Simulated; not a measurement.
**CH3+ (triplet): correlated methods under varied settings at distance C1–H2 = 1.286 Å**

Aim: run CH3+ (triplet) at one geometry under a spread of methods and options, and see what each costs and gives.

Method: the settings change from run to run; program: unnamed code, Gaussian basis.

23 further runs of the same task are left out: 1 for a mislabelled method, 15 that didn't finish, 7 set aside as unsound or not needed.

## 1. The system

The geometry derives from a PBE0/def2-TZVP stationary point (not a proven minimum). One bond is set to the value named and the two fragments are kept rigid.

4 atoms, charge 1, spin multiplicity 3.

Atoms are counted from 1 here; the program's logs count them from 0.

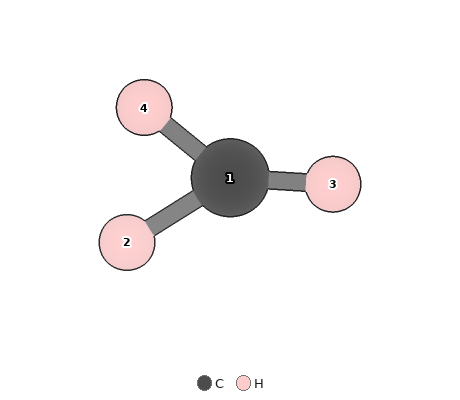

The structure; carbon dark grey, hydrogen pink; atoms are numbered from 1 in the order of the file.

As a file:

```xyz
4
CH3
C     0.0000   -0.0045    0.0611
H     0.0000    0.7465   -0.9829
H     0.0000   -0.0045    1.1440
H     0.0000   -0.6880   -0.8890
```

## 2. CISDT/6-31G

Input file in.yaml:

```yaml
crystal:
  periodic: [false, false, false]
  atoms:
    - {symbol: C, position_ang: [0.000000, -0.004528, 0.061078]}
    - {symbol: H, position_ang: [0.000000, 0.746478, -0.982850]}
    - {symbol: H, position_ang: [0.000000, -0.004528, 1.143990]}
    - {symbol: H, position_ang: [0.000000, -0.687987, -0.888957]}
basis:
  gaussian: {orbitals: 6-31G}
total_charge: 1
magnetization: {spin_polarized: false, initial_magnetization: 2}
correlation: {active_space: {ras: {orbitals: [2, 2, 10], electrons: 6, max_holes: 3, max_particles: 3}, fixed_orbitals: true}}
scf: {lower_state_search: off}
```

Started as:

```console
$ dft run in.yaml --threads 1 --pin off --events-out ev --progress --plain --max-ram 2393MiB
```

What it wrote:

```text
Functional definition: HF
  name "HF"
  cite "Fock, Z. Phys. 61, 126 (1930) doi:10.1007/BF01340294"
  parent pbe
  exchange = exact_x
  correlation = 0
these checks for a lower state are left out or cut short: stability, starts, cluster_reference, orbital_swaps, neighbouring_geometries, increment
223 factors; integrals over basis functions are off by at most 2.9e-4 eV
mean field evaluation 1: about -1062.3790 eV, gradient 1.4e1 eV
mean field evaluation 2: about -1062.3795 eV, gradient 1.4e1 eV
mean field evaluation 4: about -1063.0211 eV, gradient 8.7e-1 eV
mean field evaluation 8: about -1063.0249 eV, gradient 8.5e-5 eV
mean field -1063.02491651 eV, -39.0654451375 hartree, gradient 6.4e-7 eV, S^2 2.000000; 0 other end points of the search recorded, 0 dependent functions left out
reference -1063.02491651 eV, -39.0654451375 hartree; 5, 3 occupied and 10, 12 virtual orbitals, 223 factors
state -1065.21541117 eV, -39.1459443314 hartree
Total energy: -1065.21541117 eV, -39.1459443314 hartree
Checks for a lower state left out: stability, starts, cluster_reference, orbital_swaps, neighbouring_geometries, increment
```

Run time: 0.33 s. Hardware: 1 thread of Arm Neoverse V1, shared host.

From the report: 13,332 determinants.

## 3. CCSD on ROHF/cc-pVDZ

Input file in.yaml:

```yaml
crystal:
  periodic: [false, false, false]
  atoms:
    - {symbol: C, position_ang: [0.000000, -0.004528, 0.061078]}
    - {symbol: H, position_ang: [0.000000, 0.746478, -0.982850]}
    - {symbol: H, position_ang: [0.000000, -0.004528, 1.143990]}
    - {symbol: H, position_ang: [0.000000, -0.687987, -0.888957]}
basis:
  gaussian: {orbitals: cc-pVDZ}
total_charge: 1
magnetization: {spin_polarized: false, initial_magnetization: 2}
correlation: {method: ccsd, electrons: outside_noble_gas}
accuracy: high
output: {forces: true}
```

The command is unchanged.

What it wrote (excerpt; [...] marks lines left out):

```text
Functional definition: HF
  name "HF"
  cite "Fock, Z. Phys. 61, 126 (1930) doi:10.1007/BF01340294"
  parent pbe
[...]
581 factors; integrals over basis functions are off by at most 3.4e-9 eV
[...]
mean field -1063.76362194 eV, -39.0925920614 hartree, gradient 1.6e-8 eV, S^2 2.000000; 0 other end points of the search recorded, 0 dependent functions left out
1 core orbitals not correlated: weight in the atoms' cores, before any rotation towards them, 1.000 or more for the frozen orbitals, at most 0.000 for the correlated occupied ones
reference -1063.76362194 eV, -39.0925920614 hartree; 4, 2 occupied and 24, 26 virtual orbitals, 581 factors
second order -2.75780367 eV of doubles, -0.10347957 eV of singles
cycle   1  -3.31959495 eV  change   -4.6e-1 eV  update   4.2e-2
[...]
cycle  21  -3.47320396 eV  change   2.0e-10 eV  update  4.5e-10
[...]
Total energy: -1067.23682590 eV, -39.2202299528 hartree
Atom 0 at     0.000000    -0.004528     0.061078 Å, force    -0.000000     0.571937    -2.287704 eV/Å
Atom 1 at     0.000000     0.746478    -0.982850 Å, force     0.000000    -0.886427     1.476927 eV/Å
Atom 2 at     0.000000    -0.004528     1.143990 Å, force     0.000000     0.180955     0.642927 eV/Å
Atom 3 at     0.000000    -0.687987    -0.888957 Å, force    -0.000000     0.133535     0.167850 eV/Å
Dipole moment:    -0.000000     0.048827    -0.316499 e Å
```

Wall time 1.1 s (1 thread of Arm Neoverse V1, shared host).

From the report: correlation -3.4732 eV; T1 0.020; largest double amplitude 0.04.

## 4. HF/def2-SVP

Input file in.yaml:

```yaml
crystal:
  periodic: [false, false, false]
  atoms:
    - {symbol: C, position_ang: [0.000000, -0.004528, 0.061078]}
    - {symbol: H, position_ang: [0.000000, 0.746478, -0.982850]}
    - {symbol: H, position_ang: [0.000000, -0.004528, 1.143990]}
    - {symbol: H, position_ang: [0.000000, -0.687987, -0.888957]}
basis:
  gaussian: {orbitals: def2-SVP}
total_charge: 1
magnetization: {spin_polarized: true, initial_magnetization: 2}
hamiltonian: {xc: hf}
output: {orbitals: {seedname: orbitals}}
```

The command is unchanged.

What it wrote:

```text
Functional definition: HF
  name "HF"
  cite "Fock, Z. Phys. 61, 126 (1930) doi:10.1007/BF01340294"
  parent pbe
  exchange = exact_x
  correlation = 0
305 factors; integrals over basis functions are off by at most 1.6e-3 eV
mean field evaluation 1: about -1062.0886 eV, gradient 1.2e1 eV
mean field evaluation 2: about -1062.0897 eV, gradient 1.2e1 eV
mean field evaluation 4: about -1063.0151 eV, gradient 1.1e0 eV
mean field evaluation 8: about -1063.0315 eV, gradient 4.6e-4 eV
mean field -1063.03153487 eV, -39.0656883578 hartree, gradient 2.4e-5 eV, S^2 2.018743; 0 other end points of the search recorded, 0 dependent functions left out
reference -1063.03153487 eV, -39.0656883578 hartree; 5, 3 occupied and 24, 26 virtual orbitals, 305 factors
Total energy: -1063.03153487 eV, -39.0656883578 hartree
```

Run time: 0.09 s. Hardware: 1 thread of Arm Neoverse V1, shared host.

From the report: ⟨S²⟩ of the determinant 2.019 (pure triplet: 2.00).

## 5. CASSCF(2,8)/def2-mTZVP

Edit in.yaml of step 4 so:

```diff
@@ -8,6 +8,6 @@
 basis:
-  gaussian: {orbitals: def2-SVP}
+  gaussian: {orbitals: def2-mTZVP}
 total_charge: 1
-magnetization: {spin_polarized: true, initial_magnetization: 2}
-hamiltonian: {xc: hf}
-output: {orbitals: {seedname: orbitals}}
+magnetization: {spin_polarized: false, initial_magnetization: 2}
+correlation: {active_space: {window: {electrons: 2, orbitals: 8}, states: [{multiplicity: 3, weights: [0.5, 1]}]}}
+scf: {lower_state_search: light}
```

Same command.

What it wrote:

```text
Functional definition: HF
  name "HF"
  cite "Fock, Z. Phys. 61, 126 (1930) doi:10.1007/BF01340294"
  parent pbe
  exchange = exact_x
  correlation = 0
481 factors; integrals over basis functions are off by at most 2.3e-7 eV
mean field evaluation 1: about -1062.7338 eV, gradient 1.7e1 eV
mean field evaluation 2: about -1062.7361 eV, gradient 1.7e1 eV
mean field evaluation 4: about -1063.6931 eV, gradient 1.1e0 eV
mean field evaluation 8: about -1063.6991 eV, gradient 7.5e-4 eV
mean field -1063.69908597 eV, -39.0902204082 hartree, gradient 1.4e-6 eV, S^2 2.000000; 0 other end points of the search recorded, 0 dependent functions left out
reference -1063.69908597 eV, -39.0902204082 hartree; 5, 3 occupied and 23, 25 virtual orbitals, 481 factors
state -1063.51649245 eV, -39.0835102201 hartree
state -1057.88282562 eV, -38.8764767829 hartree
Total energy: -1059.76071457 eV, -38.9454879287 hartree
```

Wall time 1.4 s (1 thread of Arm Neoverse V1, shared host).

From the report: 64 determinants; active occupations (of the averaged states) 1.00, 0.67, 0.33, 0.00, 0.00, 0.00, 0.00, 0.00.

## 6. MRCISD+Q(relaxed)(4,4)/def2-mTZVP

Input file in.yaml:

```yaml
crystal:
  periodic: [false, false, false]
  atoms:
    - {symbol: C, position_ang: [0.000000, -0.004528, 0.061078]}
    - {symbol: H, position_ang: [0.000000, 0.746478, -0.982850]}
    - {symbol: H, position_ang: [0.000000, -0.004528, 1.143990]}
    - {symbol: H, position_ang: [0.000000, -0.687987, -0.888957]}
basis:
  gaussian: {orbitals: def2-mTZVP, fitting: {mean_field: def2-universal-jkfit}}
total_charge: 1
magnetization: {spin_polarized: false, initial_magnetization: 2}
correlation: {method: fic_mrcisd_q_relaxed, electrons: outside_noble_gas, active_space: {window: {electrons: 4, orbitals: 4}, states: [{multiplicity: 3, weights: [1, 1]}, {multiplicity: 5, weights: [1]}]}}
```

Launched as before.

What it wrote:

```text
Functional definition: HF
  name "HF"
  cite "Fock, Z. Phys. 61, 126 (1930) doi:10.1007/BF01340294"
  parent pbe
  exchange = exact_x
  correlation = 0
129 factors; integrals over basis functions are off by at most 6.5e-1 eV
mean field evaluation 1: about -1062.7363 eV, gradient 1.7e1 eV
mean field evaluation 2: about -1063.6133 eV, gradient 4.6e0 eV
mean field evaluation 4: about -1063.6988 eV, gradient 1.6e-1 eV
mean field -1063.69918745 eV, -39.0902241377 hartree, gradient 1.1e-6 eV, S^2 2.000000; 0 other end points of the search recorded, 0 dependent functions left out
reference -1063.69918745 eV, -39.0902241377 hartree; 5, 3 occupied and 23, 25 virtual orbitals, 129 factors
state -1063.55796694 eV, -39.0850343794 hartree
state -1058.86156934 eV, -38.9124449511 hartree
contracted CI cycle   1: correlation -0.00000000 eV, -0.0000000000 hartree, residual 1.57e1 eV
contracted CI cycle   2: correlation -3.08124093 eV, -0.1132335158 hartree, residual 2.80e0 eV
contracted CI cycle   3: correlation -3.22692254 eV, -0.1185872162 hartree, residual 9.36e-1 eV
contracted CI cycle   4: correlation -3.24517909 eV, -0.1192581320 hartree, residual 3.59e-1 eV
contracted CI cycle   5: correlation -3.24786888 eV, -0.1193569799 hartree, residual 1.46e-1 eV
contracted CI cycle   6: correlation -3.24825149 eV, -0.1193710406 hartree, residual 5.25e-2 eV
contracted CI cycle   7: correlation -3.24829677 eV, -0.1193727044 hartree, residual 1.77e-2 eV
contracted CI cycle   8: correlation -3.24830160 eV, -0.1193728821 hartree, residual 4.87e-3 eV
contracted CI cycle   9: correlation -3.24830197 eV, -0.1193728955 hartree, residual 1.31e-3 eV
contracted CI cycle  10: correlation -3.24830199 eV, -0.1193728965 hartree, residual 3.49e-4 eV
state -1063.55796694 eV, -39.0850343794 hartree; corrected -1067.02657662 eV, -39.2125034343 hartree
contracted CI cycle   1: correlation 0.00000000 eV, 0.0000000000 hartree, residual 1.55e1 eV
contracted CI cycle   2: correlation -3.09660376 eV, -0.1137980891 hartree, residual 3.01e0 eV
contracted CI cycle   3: correlation -3.00283087 eV, -0.1103519991 hartree, residual 5.90e0 eV
contracted CI cycle   4: correlation -3.22752593 eV, -0.1186093904 hartree, residual 2.76e0 eV
contracted CI cycle   5: correlation -3.22344072 eV, -0.1184592617 hartree, residual 2.23e0 eV
contracted CI cycle   6: correlation -3.22968583 eV, -0.1186887651 hartree, residual 2.19e0 eV
contracted CI cycle   7: correlation -3.22705469 eV, -0.1185920726 hartree, residual 1.89e0 eV
contracted CI cycle   8: correlation -3.23201774 eV, -0.1187744613 hartree, residual 1.75e0 eV
contracted CI cycle   9: correlation -3.23001833 eV, -0.1187009842 hartree, residual 1.58e0 eV
contracted CI cycle  10: correlation -3.23417384 eV, -0.1188536965 hartree, residual 1.44e0 eV
contracted CI cycle  11: correlation -3.23239124 eV, -0.1187881872 hartree, residual 1.38e0 eV
contracted CI cycle  12: correlation -3.23637384 eV, -0.1189345449 hartree, residual 1.31e0 eV
contracted CI cycle  13: correlation -3.23420649 eV, -0.1188548962 hartree, residual 1.38e0 eV
contracted CI cycle  14: correlation -3.23920133 eV, -0.1190384533 hartree, residual 1.38e0 eV
contracted CI cycle  15: correlation -3.23497612 eV, -0.1188831798 hartree, residual 1.74e0 eV
contracted CI cycle  16: correlation -3.24389395 eV, -0.1192109039 hartree, residual 1.63e0 eV
contracted CI cycle  17: correlation -3.22277765 eV, -0.1184348942 hartree, residual 3.82e0 eV
contracted CI cycle  18: correlation -3.25147348 eV, -0.1194894466 hartree, residual 1.83e0 eV
contracted CI cycle  19: correlation -3.25434091 eV, -0.1195948225 hartree, residual 1.73e0 eV
contracted CI cycle  20: correlation -3.26893234 eV, -0.1201310478 hartree, residual 8.93e-1 eV
contracted CI cycle  21: correlation -3.27040486 eV, -0.1201851618 hartree, residual 9.43e-1 eV
contracted CI cycle  22: correlation -3.26810155 eV, -0.1201005167 hartree, residual 7.21e-1 eV
contracted CI cycle  23: correlation -3.27151270 eV, -0.1202258740 hartree, residual 4.16e-1 eV
contracted CI cycle  24: correlation -3.27173067 eV, -0.1202338844 hartree, residual 4.02e-1 eV
contracted CI cycle  25: correlation -3.27316140 eV, -0.1202864628 hartree, residual 3.17e-1 eV
contracted CI cycle  26: correlation -3.27333368 eV, -0.1202927939 hartree, residual 2.65e-1 eV
contracted CI cycle  27: correlation -3.27124018 eV, -0.1202158594 hartree, residual 1.50e0 eV
contracted CI cycle  28: correlation -3.27390529 eV, -0.1203138005 hartree, residual 1.90e-1 eV
contracted CI cycle  29: correlation -3.27394620 eV, -0.1203153038 hartree, residual 1.74e-1 eV
contracted CI cycle  30: correlation -3.27411926 eV, -0.1203216635 hartree, residual 9.75e-2 eV
contracted CI cycle  31: correlation -3.27414440 eV, -0.1203225875 hartree, residual 8.55e-2 eV
contracted CI cycle  32: correlation -3.27408964 eV, -0.1203205750 hartree, residual 1.28e-1 eV
contracted CI cycle  33: correlation -3.27420734 eV, -0.1203249002 hartree, residual 7.68e-2 eV
contracted CI cycle  34: correlation -3.27421419 eV, -0.1203251521 hartree, residual 7.23e-2 eV
contracted CI cycle  35: correlation -3.27424634 eV, -0.1203263338 hartree, residual 3.81e-2 eV
contracted CI cycle  36: correlation -3.27425899 eV, -0.1203267986 hartree, residual 5.70e-2 eV
contracted CI cycle  37: correlation -3.27424442 eV, -0.1203262629 hartree, residual 3.34e-2 eV
contracted CI cycle  38: correlation -3.27425379 eV, -0.1203266073 hartree, residual 2.33e-2 eV
contracted CI cycle  39: correlation -3.27425453 eV, -0.1203266345 hartree, residual 2.25e-2 eV
contracted CI cycle  40: correlation -3.27425944 eV, -0.1203268150 hartree, residual 1.84e-2 eV
contracted CI cycle  41: correlation -3.27425799 eV, -0.1203267619 hartree, residual 1.14e-2 eV
contracted CI cycle  42: correlation -3.27425901 eV, -0.1203267994 hartree, residual 1.33e-2 eV
contracted CI cycle  43: correlation -3.27426030 eV, -0.1203268465 hartree, residual 7.24e-3 eV
contracted CI cycle  44: correlation -3.27426036 eV, -0.1203268489 hartree, residual 6.87e-3 eV
contracted CI cycle  45: correlation -3.27426089 eV, -0.1203268682 hartree, residual 8.67e-3 eV
contracted CI cycle  46: correlation -3.27426071 eV, -0.1203268618 hartree, residual 4.82e-3 eV
contracted CI cycle  47: correlation -3.27426077 eV, -0.1203268641 hartree, residual 5.04e-3 eV
contracted CI cycle  48: correlation -3.27426100 eV, -0.1203268723 hartree, residual 2.75e-3 eV
contracted CI cycle  49: correlation -3.27426101 eV, -0.1203268726 hartree, residual 2.48e-3 eV
contracted CI cycle  50: correlation -3.27426108 eV, -0.1203268753 hartree, residual 4.01e-3 eV
contracted CI cycle  51: correlation -3.27426104 eV, -0.1203268740 hartree, residual 1.67e-3 eV
contracted CI cycle  52: correlation -3.27426105 eV, -0.1203268741 hartree, residual 1.61e-3 eV
contracted CI cycle  53: correlation -3.27426107 eV, -0.1203268751 hartree, residual 1.13e-3 eV
state -1058.86156934 eV, -38.9124449511 hartree; corrected -1062.34281962 eV, -39.0403785392 hartree
state -1052.86411441 eV, -38.6920425475 hartree
contracted CI cycle   1: correlation 0.00000000 eV, 0.0000000000 hartree, residual 1.38e1 eV
contracted CI cycle   2: correlation -2.64599007 eV, -0.0972383415 hartree, residual 2.09e0 eV
contracted CI cycle   3: correlation -2.73251785 eV, -0.1004181789 hartree, residual 7.80e-1 eV
contracted CI cycle   4: correlation -2.74905509 eV, -0.1010259110 hartree, residual 4.44e-1 eV
contracted CI cycle   5: correlation -2.75548051 eV, -0.1012620411 hartree, residual 2.67e-1 eV
contracted CI cycle   6: correlation -2.75696298 eV, -0.1013165208 hartree, residual 1.06e-1 eV
contracted CI cycle   7: correlation -2.75716322 eV, -0.1013238795 hartree, residual 3.57e-2 eV
contracted CI cycle   8: correlation -2.75718599 eV, -0.1013247161 hartree, residual 1.32e-2 eV
contracted CI cycle   9: correlation -2.75718983 eV, -0.1013248574 hartree, residual 6.40e-3 eV
contracted CI cycle  10: correlation -2.75719107 eV, -0.1013249030 hartree, residual 3.71e-3 eV
contracted CI cycle  11: correlation -2.75719135 eV, -0.1013249132 hartree, residual 1.38e-3 eV
contracted CI cycle  12: correlation -2.75719139 eV, -0.1013249147 hartree, residual 5.95e-4 eV
state -1052.86411441 eV, -38.6920425475 hartree; corrected -1055.82815646 eV, -38.8009690839 hartree
Total energy: -1061.73251757 eV, -39.0179503524 hartree
```

Run time: 0.96 s. Hardware: 1 thread of Arm Neoverse V1, shared host.

From the report: 18 determinants; active occupations (of the averaged states) 1.33, 1.31, 1.00, 0.36.

(Continued in part 2 of 2.)
